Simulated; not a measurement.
**GaN (F-43m): H_i (antibonding, by N), q = 0**

One charge state (0) of a hydrogen interstitial in GaN (F-43m), run in a cell of 54 host atoms with 1 H put in.

Main program and level: unnamed code; plane-wave PAW DFT, r2SCAN; relaxation and single points of a defect supercell.

### 1. Starting point

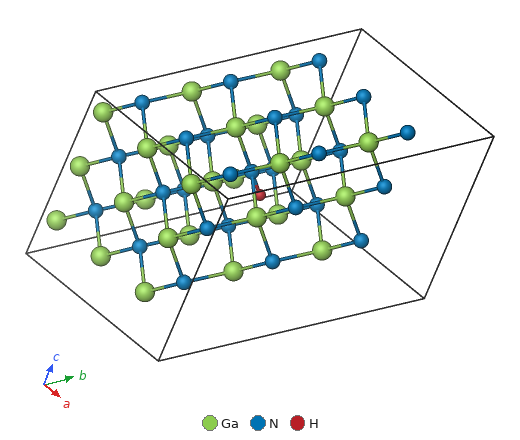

Start, viewed slightly off an axis; gallium green, nitrogen blue, hydrogen red.

The cell holds 55 atoms: 27 Ga, 27 N and 1 H. Cell: a = 9.685 Å, b = 9.685 Å, c = 9.685 Å, α = 60.0°, β = 60.0°, γ = 60.0°. It derives from GaN (space group F-43m). Nearest the centre at fractional (0.461, 0.461, 0.285): H55 at 0.00 Å, N28 at 1.05 Å, Ga27 at 1.90 Å, Ga33 at 1.90 Å, Ga45 at 1.90 Å, N26 at 2.45 Å, N44 at 2.45 Å, N32 at 2.45 Å.

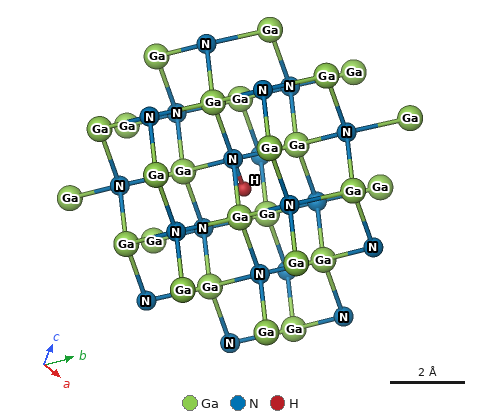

The atoms within 5 Å of the centre.

Coordinates:

```xyz
55
Lattice="0.0000 6.8485 6.8485 6.8485 0.0000 6.8485 6.8485 6.8485 0.0000" Properties=species:S:1:pos:R:3 pbc="T T T"
Ga    0.0000    0.0000    0.0000
N     1.1414    1.1414    1.1414
Ga    2.2828    2.2828    0.0000
N     3.4243    3.4243    1.1414
Ga    4.5657    4.5657    0.0000
N     5.7071    5.7071    1.1414
Ga    2.2828    0.0000    2.2828
N     3.4243    1.1414    3.4243
Ga    4.5657    2.2828    2.2828
N     5.7071    3.4243    3.4243
Ga    6.8485    4.5657    2.2828
N     7.9899    5.7071    3.4243
Ga    4.5657    0.0000    4.5657
N     5.7071    1.1414    5.7071
Ga    6.8485    2.2828    4.5657
N     7.9899    3.4243    5.7071
Ga    9.1313    4.5657    4.5657
N    10.2728    5.7071    5.7071
Ga    0.0000    2.2828    2.2828
N     1.1414    3.4243    3.4243
Ga    2.2828    4.5657    2.2828
N     3.4243    5.7071    3.4243
Ga    4.5657    6.8485    2.2828
N     5.7071    7.9899    3.4243
Ga    2.2828    2.2828    4.5657
N     3.4243    3.4243    5.7071
Ga    4.5657    4.5657    4.5657
N     5.7071    5.7071    5.7071
Ga    6.8485    6.8485    4.5657
N     7.9899    7.9899    5.7071
Ga    4.5657    2.2828    6.8485
N     5.7071    3.4243    7.9899
Ga    6.8485    4.5657    6.8485
N     7.9899    5.7071    7.9899
Ga    9.1313    6.8485    6.8485
N    10.2728    7.9899    7.9899
Ga    0.0000    4.5657    4.5657
N     1.1414    5.7071    5.7071
Ga    2.2828    6.8485    4.5657
N     3.4243    7.9899    5.7071
Ga    4.5657    9.1313    4.5657
N     5.7071   10.2728    5.7071
Ga    2.2828    4.5657    6.8485
N     3.4243    5.7071    7.9899
Ga    4.5657    6.8485    6.8485
N     5.7071    7.9899    7.9899
Ga    6.8485    9.1313    6.8485
N     7.9899   10.2728    7.9899
Ga    4.5657    4.5657    9.1313
N     5.7071    5.7071   10.2728
Ga    6.8485    6.8485    9.1313
N     7.9899    7.9899   10.2728
Ga    9.1313    9.1313    9.1313
N    10.2728   10.2728   10.2728
H     5.1037    5.1037    6.3104
```

The host's dielectric constants go in as inputs: 6.00 for the electrons alone, 10.56 with the ions, computed on the host (DFPT, PBEsol, on the r2SCAN cell), and a cell off the functional's own equilibrium shifts the ionic part.

The relaxed host is scaled by +1.5 % along all axes; the dielectric constants are those of the unstrained host.

The cell's shortest repeat is 9.7 Å.

The total moment is held at 1 μB.

### 2. Relaxation, r2SCAN

Each atom starts 0.05 Å or so off its site in a random direction: a symmetric start keeps its symmetry, and would miss off-centre moves and Jahn–Teller distortions. Forces are taken on a 2×2×2 shifted mesh. The electron count is odd, so at least one spin is unpaired; this run locks the moment at 1 μB.

Input file q0_M1.relax/input.yaml:

```yaml
crystal:
  lattice:
    - [0.0, 6.84850019, 6.84850019]
    - [6.84850019, 0.0, 6.84850019]
    - [6.84850019, 6.84850019, 0.0]
  atoms:
    - { symbol: Ga, position: [0.0, 0.0, 0.0] }
    - { symbol: "N", position: [0.08333333, 0.08333333, 0.08333333] }
    - { symbol: Ga, position: [0.0, 0.0, 0.33333333] }
    - { symbol: "N", position: [0.08333333, 0.08333333, 0.41666667] }
    - { symbol: Ga, position: [0.0, 0.0, 0.66666667] }
    - { symbol: "N", position: [0.08333333, 0.08333333, 0.75] }
    - { symbol: Ga, position: [0.0, 0.33333333, 0.0] }
    - { symbol: "N", position: [0.08333333, 0.41666667, 0.08333333] }
    - { symbol: Ga, position: [0.0, 0.33333333, 0.33333333] }
    - { symbol: "N", position: [0.08333333, 0.41666667, 0.41666667] }
    - { symbol: Ga, position: [0.0, 0.33333333, 0.66666667] }
    - { symbol: "N", position: [0.08333333, 0.41666667, 0.75] }
    - { symbol: Ga, position: [0.0, 0.66666667, 0.0] }
    - { symbol: "N", position: [0.08333333, 0.75, 0.08333333] }
    - { symbol: Ga, position: [0.0, 0.66666667, 0.33333333] }
    - { symbol: "N", position: [0.08333333, 0.75, 0.41666667] }
    - { symbol: Ga, position: [0.0, 0.66666667, 0.66666667] }
    - { symbol: "N", position: [0.08333333, 0.75, 0.75] }
    - { symbol: Ga, position: [0.33333333, 0.0, 0.0] }
    - { symbol: "N", position: [0.41666667, 0.08333333, 0.08333333] }
    - { symbol: Ga, position: [0.33333333, 0.0, 0.33333333] }
    - { symbol: "N", position: [0.41666667, 0.08333333, 0.41666667] }
    - { symbol: Ga, position: [0.33333333, 0.0, 0.66666667] }
    - { symbol: "N", position: [0.41666667, 0.08333333, 0.75] }
    - { symbol: Ga, position: [0.33333333, 0.33333333, 0.0] }
    - { symbol: "N", position: [0.41666667, 0.41666667, 0.08333333] }
    - { symbol: Ga, position: [0.33333333, 0.33333333, 0.33333333] }
    - { symbol: "N", position: [0.41666667, 0.41666667, 0.41666667] }
    - { symbol: Ga, position: [0.33333333, 0.33333333, 0.66666667] }
    - { symbol: "N", position: [0.41666667, 0.41666667, 0.75] }
    - { symbol: Ga, position: [0.33333333, 0.66666667, 0.0] }
    - { symbol: "N", position: [0.41666667, 0.75, 0.08333333] }
    - { symbol: Ga, position: [0.33333333, 0.66666667, 0.33333333] }
    - { symbol: "N", position: [0.41666667, 0.75, 0.41666667] }
    - { symbol: Ga, position: [0.33333333, 0.66666667, 0.66666667] }
    - { symbol: "N", position: [0.41666667, 0.75, 0.75] }
    - { symbol: Ga, position: [0.66666667, 0.0, 0.0] }
    - { symbol: "N", position: [0.75, 0.08333333, 0.08333333] }
    - { symbol: Ga, position: [0.66666667, 0.0, 0.33333333] }
    - { symbol: "N", position: [0.75, 0.08333333, 0.41666667] }
    - { symbol: Ga, position: [0.66666667, 0.0, 0.66666667] }
    - { symbol: "N", position: [0.75, 0.08333333, 0.75] }
    - { symbol: Ga, position: [0.66666667, 0.33333333, 0.0] }
    - { symbol: "N", position: [0.75, 0.41666667, 0.08333333] }
    - { symbol: Ga, position: [0.66666667, 0.33333333, 0.33333333] }
    - { symbol: "N", position: [0.75, 0.41666667, 0.41666667] }
    - { symbol: Ga, position: [0.66666667, 0.33333333, 0.66666667] }
    - { symbol: "N", position: [0.75, 0.41666667, 0.75] }
    - { symbol: Ga, position: [0.66666667, 0.66666667, 0.0] }
    - { symbol: "N", position: [0.75, 0.75, 0.08333333] }
    - { symbol: Ga, position: [0.66666667, 0.66666667, 0.33333333] }
    - { symbol: "N", position: [0.75, 0.75, 0.41666667] }
    - { symbol: Ga, position: [0.66666667, 0.66666667, 0.66666667] }
    - { symbol: "N", position: [0.75, 0.75, 0.75] }
    - { symbol: H, position: [0.460716, 0.460716, 0.284518] }
  host:
    repeats: [3, 3, 3]
    atoms:
      - { symbol: Ga, position: [0.0, 0.0, 0.0] }
      - { symbol: "N", position: [0.25, 0.25, 0.25] }
basis:
  ecutwfc: 500
  xc_grid: 2
hamiltonian:
  xc: r2scan
  pseudopotentials: { kind: paw, paw: { folder: soft_1 } }
kpoints:
  mp_grid: { grid: [2, 2, 2], shift: [0.5, 0.5, 0.5] }
magnetization:
  spin_polarized: true
  initial_magnetization: 1
  spin_locking: { lock_magnetization: hard }
scf:
  occupations: { method: fixed }
  max_iter: 60
output:
  forces: true
  charged_corrections:
    epsilon: 6.0
    static_epsilon: 10.56
    defect_position: [0.460716, 0.460716, 0.284518]
relax:
  f_tol: 0.02
  max_steps: 80
  random_displacement: { amplitude: 0.05, seed: 1323 }
checkpoint:
  write: "../q0_M1.relax.run"
  compress: false
  write_wavefunctions: true
  write_every: 100000
```

Started as:

```console
> dft run input.yaml --threads 4 --pin off --max-ram 7536MiB --backend cpu --events-out ev --progress --plain --runs-dir out
```

Numbers of over 12 decimals in the logs are rounded to 6 here.

Log:

```text
[... repeated set-up lines and file paths are left out, and long positions are rounded to six places ...]
Warning: This run holds its total moment fixed (magnetization.spin_locking.lock_magnetization: hard) and mixes its density by anderson or broyden (scf.mixing.algorithm, typed or taken by auto). [...]
Engine: dft, x86_64-unknown-linux-gnu
Pseudopotentials: kind: paw
Pseudopotential: Ga, paw, valence charge 13, recommended cutoff 500 eV (meta_gga), soft_1/Ga.paw
Pseudopotential: N, paw, valence charge 5, recommended cutoff 500 eV (meta_gga), soft_1/N.paw
Pseudopotential: H, paw, valence charge 1, recommended cutoff 500 eV (meta_gga), soft_1/H.paw
Functional definition: r2SCAN
  parameter k0 = 0.174
  parameter k1 = 0.065
  parameter a1 = 4.9479
  exchange = r2scan_x(k0 = k0, k1 = k1, a1 = a1)
  correlation = r2scan_c
Crystal: 55 atoms, lattice volume = 642.416 Å³
Basis set: ecut = 500 eV, 16361 PW (Γ), exchange–correlation on 144×144×144 points (8 copies of the dense FFT grid, shifted against one another)
Bands: 299, of which v1, the nominal top of the filled ones, is band 244 counted from 1 (243 counted from 0)
Symmetry: 1 space group operations
k-points: 4 of 8 (time reversal used)
Non-local potential: Ga, projectors of the file, l = 0: 2, l = 1: 2, l = 2: 3, l = 3: 1
Non-local potential: N, projectors of the file, l = 0: 2, l = 1: 2, l = 2: 1
Non-local potential: H, projectors of the file, l = 0: 2, l = 1: 1
PAW form: soft (Blöchl's): semilocal exchange-correlation on the pseudo side does not see the compensation charge
PAW frozen core: Ga, regenerated for the run's functional (the file was generated under x = pbe(κ = 0.804, μ = 0.219515), c = pbe(β = 0.066725))
PAW frozen core: N, regenerated for the run's functional (the file was generated under x = pbe(κ = 0.804, μ = 0.219515), c = pbe(β = 0.066725))
PAW one-centre angular grid: Ga, 590 points (default); XC on 160 Gauss nodes
PAW one-centre angular grid: N, 302 points (default); XC on 160 Gauss nodes
PAW one-centre angular grid: H, 302 points (default); XC on 160 Gauss nodes
Initial density: superposition of atomic densities (chi_scale 0.1, normalization cell, long waves kept (reshape's long-wave potential 0.04 eV rms))
Starting moments: Σ|m| = 1 μB on 55 of 55 sites
Initial wavefunctions: pseudopotential atomic-orbital guess
Functional: x = r2scan, c = r2scan; τ floored in thin density (d = 2e-4 eV/Å³)
SCF iter   1: F=—  HF=-112785.112515 eV  |F-HF|=—  |Δ(HF+E_count)|=         —  Δρ=5.67e-2 (↑5.43e-2 ↓5.67e-2)  dr2=6.43e1  dr2_τ=1.75e0  dr2_m=2.58e-2  M=1.000 μB ∫|m|=1.038 μB  β_m=1.20  ethr=3.10e-3  ⟨swp⟩=4.5  Hψ=6290  notcnv=0  defer=394
preconditioner: auto → Resta (q_TF=auto, 2.605 Å⁻¹)  ε∞=4.4  [insulator: Δε(μ)=0.576 eV  Ē_g=17.622 eV  n_scr=180 (ndim 8)  ℏωp=32.3 eV  f_vac=0.000  ε∞_Penn≈4.4]
spin=Collinear: Resta preconditioning applied to the charge; magnetization (m = ρ↑ − ρ↓) channel mixes plain (no charge-response kernel on spin).
SCF iter   2: F=—  HF=-112774.443659 eV  |F-HF|=—  |Δ(HF+E_count)|=    1.07e1  Δρ=3.57e-2 (↑3.57e-2 ↓3.51e-2)  dr2=2.27e1  dr2_τ=9.65e-2  dr2_m=1.40e-3  M=1.000 μB ∫|m|=1.069 μB  β_m=1.20  ethr=3.10e-3  ⟨swp⟩=2.0  Hψ=3909  notcnv=0  defer=402  κ⁻¹=1.0e0(r=1)
SCF iter   3: F=—  HF=-112772.595182 eV  |F-HF|=—  |Δ(HF+E_count)|=    1.85e0  Δρ=1.67e-2 (↑1.62e-2 ↓1.67e-2)  dr2=3.77e0  dr2_τ=2.26e-2  dr2_m=1.40e-3  M=1.000 μB ∫|m|=1.084 μB  β_m=1.20  ethr=3.10e-3  ⟨swp⟩=2.0  Hψ=3331  notcnv=0  defer=417  κ⁻¹=7.5e-2(r=2)
SCF iter   4: F=—  HF=-112772.503214 eV  |F-HF|=—  |Δ(HF+E_count)|=   9.20e-2  Δρ=8.94e-3 (↑8.94e-3 ↓8.77e-3)  dr2=1.14e0  dr2_τ=1.08e-2  dr2_m=3.22e-4  M=1.000 μB ∫|m|=1.090 μB  β_m=1.20  ethr=7.75e-4  ⟨swp⟩=2.0  Hψ=2639  notcnv=0  defer=421  κ⁻¹=1.1e-2(r=3)
SCF iter   5: F=—  HF=-112772.432581 eV  |F-HF|=—  |Δ(HF+E_count)|=   7.06e-2  Δρ=2.44e-3 (↑2.44e-3 ↓2.02e-3)  dr2=6.23e-2  dr2_τ=5.07e-4  dr2_m=5.87e-4  M=1.000 μB ∫|m|=1.094 μB  β_m=1.20  ethr=2.33e-4  ⟨swp⟩=2.0  Hψ=2667  notcnv=0  defer=426  κ⁻¹=3.7e-4(r=4)
SCF iter   6: F=—  HF=-112772.465291 eV  |F-HF|=—  |Δ(HF+E_count)|=   3.27e-2  Δρ=1.76e-3 (↑1.49e-3 ↓1.76e-3)  dr2=2.98e-2  dr2_τ=1.68e-4  dr2_m=1.72e-4  M=1.000 μB ∫|m|=1.095 μB  β_m=1.20  ethr=1.28e-5  ⟨swp⟩=2.1  Hψ=3962  notcnv=0  defer=428  κ⁻¹=2.8e-4(r=5)
SCF iter   7: F=—  HF=-112772.487028 eV  |F-HF|=—  |Δ(HF+E_count)|=   2.17e-2  Δρ=5.35e-4 (↑5.35e-4 ↓4.27e-4)  dr2=3.42e-3  dr2_τ=2.94e-5  dr2_m=8.21e-5  M=1.000 μB ∫|m|=1.094 μB  β_m=1.20  ethr=6.12e-6  ⟨swp⟩=2.1  Hψ=3962  notcnv=0  defer=428  κ⁻¹=4.9e-5(r=6)
SCF iter   8: F=—  HF=-112772.487233 eV  |F-HF|=—  |Δ(HF+E_count)|=   2.05e-4  Δρ=1.72e-4 (↑1.58e-4 ↓1.72e-4)  dr2=4.38e-4  dr2_τ=4.54e-6  dr2_m=5.48e-6  M=1.000 μB ∫|m|=1.095 μB  β_m=1.20  ethr=7.02e-7  ⟨swp⟩=2.0  Hψ=4356  notcnv=0  defer=428  κ⁻¹=1.7e-5(r=7)
SCF iter   9: F=—  HF=-112772.487471 eV  |F-HF|=—  |Δ(HF+E_count)|=   2.38e-4  Δρ=9.34e-5 (↑8.81e-5 ↓9.34e-5)  dr2=7.32e-5  dr2_τ=1.30e-6  dr2_m=2.63e-6  M=1.000 μB ∫|m|=1.094 μB  β_m=1.20  ethr=9.00e-8  ⟨swp⟩=3.0  Hψ=3950  notcnv=0  defer=428  κ⁻¹=2.9e-6(r=8)
[...]
relax step  10: F+E_penalty+E_count = -112774.43277661 eV  Δ(F+E_penalty+E_count) = +6.626e-2 eV  max|allowed force component| = 5.481e-1 eV/Å  Δτ_max = 0.1900 Å  (8 SCF iters, dr2 threshold 1.00e-4 eV, rejected (line search))
relax step  11: F+E_penalty+E_count = -112774.53871200 eV  Δ(F+E_penalty+E_count) = -3.968e-2 eV  max|allowed force component| = 9.226e-2 eV/Å  Δτ_max = 0.0930 Å  (12 SCF iters, accepted)
relax step  12: F+E_penalty+E_count = -112774.53776126 eV  Δ(F+E_penalty+E_count) = +9.507e-4 eV  max|allowed force component| = 1.060e-1 eV/Å  Δτ_max = 0.0349 Å  (9 SCF iters, dr2 threshold 5.32e-7 eV, rejected (line search))
relax step  13: F+E_penalty+E_count = -112774.54284538 eV  Δ(F+E_penalty+E_count) = -4.133e-3 eV  max|allowed force component| = 3.306e-2 eV/Å  Δτ_max = 0.0172 Å  (9 SCF iters, accepted)
[...]
relax step  14: F+E_penalty+E_count = -112774.54306379 eV  Δ(F+E_penalty+E_count) = -2.184e-4 eV  max|allowed force component| = 1.101e-2 eV/Å  Δτ_max = 0.0131 Å  (8 SCF iters, accepted)
NSCF: frozen V_eff on 4 k-points
the band table was solved once a step of the walk had ended and its energy, with any forces and stress, was formed, with the checks that follow a solve (9090 applications of the Hamiltonian). They found nothing against the state; [...]
iter 1 solved again at ethr=1.97e-12 eV; its pass at ethr=3.10e-3 eV (dr2=9.59e-9 eV) is discarded
SCF iter   1: F=—  HF=-112774.543064 eV  |F-HF|=—  |Δ(HF+E_count)|=         —  Δρ=7.91e-7 (↑7.91e-7 ↓7.57e-7)  dr2=9.62e-9  dr2_τ=9.89e-11  dr2_m=9.38e-11  M=1.000 μB ∫|m|=1.126 μB  β_m=1.20  ethr=1.97e-12  ⟨swp⟩=2.0  Hψ=8333  notcnv=0
SCF iter   2: F=-112774.543064 eV  HF=-112774.543064 eV  |F-HF|=8.57e-9  |Δ(HF+E_count)|=   8.32e-9  Δρ=6.02e-7 (↑5.90e-7 ↓6.02e-7)  dr2=5.83e-9  dr2_τ=5.14e-11  dr2_m=8.80e-12  M=1.000 μB ∫|m|=1.126 μB  ethr=1.97e-12  ⟨swp⟩=2.4  Hψ=4375  notcnv=0
SCF 15 converged in 2 iterations: F = -112774.543064 eV  dr2 = 5.83e-9
NSCF: frozen V_eff on 4 k-points
the band table was solved once a step of the walk had ended and its energy, with any forces and stress, was formed, with the checks that follow a solve (7141 applications of the Hamiltonian). They found nothing against the state; [...]
SCF converged after 2 iterations
Stability not checked: this state was not tested for a lower state beside it, because the mixer in use, unlike msr1, does not test its closes by its own steps (another_mixer; see scf.mixing.algorithm and scf.lower_state_search)
Magnetization: 1.0000 μB (244.0000 up, 243.0000 down)
Absolute magnetization: 1.1049 μB (∫|ρ↑−ρ↓|, with the PAW one-centre terms)
Spin contamination: 0.0042 ħ² per cell (⟨S²⟩ above its minimum at these occupations)
Per-site moments (μB) at R_I (Å): [(0.000234928, 0.814908), (0.00503007, 0.813647), (0.000842543, 0.813647), [... 52 left out ...]
Free energy (F): -112774.543064 eV
Harris-Foulkes:  -112774.543064 eV  (|F-HF|=8.57e-9)
Internal energy: -112774.543064 eV  (E = F + TS)
E sigma→0 (E₀):  -112774.543064 eV
Fermi energy:    11.444898 (↑ 11.558225, ↓ 8.728997) eV
--- Per-component energies (eV) ---
  E_band       = -685.632348
  E_kinetic    = 6469.710823
  E_local      = -39126.181500  (includes V_loc(G=0)·N_el)
  E_nonlocal   = -1436.834926
  E_hartree    = 24585.125901
  E_xc         = -3123.665245
  E_vxc        = -3775.613121  (∫ρ·V_xc dr)
  E_paw        = -57809.588335  (= ΣΔE_a)
  E_vpaw       = -12193.788132  (= ΣTr[D̂ρ^β])
  E_aug_tail   = -0.000126  (compensation charges beyond the density's cutoff)
  E_vtau       = 206.822469  (kinetic-family band-sum trace: ∫τ·v_τ [+ j·A + Jᵃ·Aᵃ] dr)
  E_ewald      = -42314.678642
  E_core_change = -18.431014  (= ΣΔE_core)
  E_smearing   = -0.000000  (= −TS)
  E_closure    = 0.000000  (closes the sum)
  Σ components = -112774.543064   (vs F -112774.543064, Δ=0.00e0)
--- Forces (eV/Å), atoms counted from 1 ---
  atom   1  Ga    -0.00155167    -0.00158627    -0.00112735
  atom   2  N     -0.00057720     0.00008445    -0.00002097
  [... 23 atoms left out ...]
  atom  26  N      0.00375545     0.00484111     0.00529022
  atom  27  Ga     0.00161882     0.00080501     0.00508582
  atom  28  N     -0.01111957    -0.00541600    -0.00350704
  [... 2 atoms left out ...]
  atom  31  Ga    -0.00031733     0.00048889    -0.00179967
  atom  32  N      0.00446445    -0.00290020     0.00093706
  atom  33  Ga     0.00012031    -0.00071829     0.00253533
  [... 9 atoms left out ...]
  atom  43  Ga     0.00063775     0.00078246    -0.00164136
  atom  44  N     -0.00068283     0.00007684    -0.00238828
  atom  45  Ga    -0.00035208    -0.00080886     0.00297535
  [... 9 atoms left out ...]
  atom  55  H     -0.00019536     0.00137085    -0.00597651
  max |Σ_I F_I| component: 5.68e-3 eV/Å
--- Band table (eV; the first three rows and the last of 8) ---
  k-point 0 ↑: bands = ["-8.3004", "-7.4727", "-7.1156", "-6.9859", [... 291 left out ...] "18.1242", "18.7796", "18.8970", "18.9541"]
  k-point 1 ↑: bands = ["-8.2906", "-7.3432", "-7.2152", "-7.0940", [... 291 left out ...] "18.0115", "18.2308", "18.5215", "18.5377"]
  [... further k-points left out ...]
--- Relaxed structure (14 steps of the walk, 12 accepted, 0 SCFs on fresh bases) ---
  F+E_penalty+E_count = -112774.54306379 eV   max|allowed force component| = 1.101e-2 eV/Å
  atoms:
    - { symbol: Ga, position: [-0.000551, -7.23163159367691e-5, 0.002555] }
    - { symbol: N, position: [0.082363, 0.082832, 0.086732] }
    [... 23 atoms left out ...]
    - { symbol: N, position: [0.415979, 0.416459, 0.081123] }
    - { symbol: Ga, position: [0.328069, 0.328557, 0.332144] }
    - { symbol: N, position: [0.440908, 0.441484, 0.343856] }
    [... 2 atoms left out ...]
    - { symbol: Ga, position: [0.332045, 0.668376, -0.000870] }
    - { symbol: N, position: [0.415952, 0.754355, 0.081174] }
    - { symbol: Ga, position: [0.328094, 0.678940, 0.332231] }
    [... 9 atoms left out ...]
    - { symbol: Ga, position: [0.667900, 0.332532, -0.000871] }
    - { symbol: N, position: [0.753926, 0.416404, 0.081177] }
    - { symbol: Ga, position: [0.678396, 0.328604, 0.332243] }
    [... 9 atoms left out ...]
    - { symbol: H, position: [0.483985, 0.484608, 0.214462] }
```

Elapsed: 19 min, on 4 threads of Intel Xeon Platinum 8559C (Emerald Rapids), shared host; peak memory 6.4 GiB.

(Part 1 of 2 ends here.)

[Logs are printed without paths, hosts, clocks, repeated set-up lines and the standing remarks that a program may print on its own settings, such as how far it seeks lower states.]

[Hosts, paths, dates, database ids (printed as entryN), source tags and the programs' standing remarks are cut or masked in the printed files.]

[A defect's name tells the site on which it was built; relaxed atoms can leave that site.]

[For some hosts the program warned that the k-mesh of the response run may be too coarse for force constants and the static dielectric constant; such warnings are not shown here.]
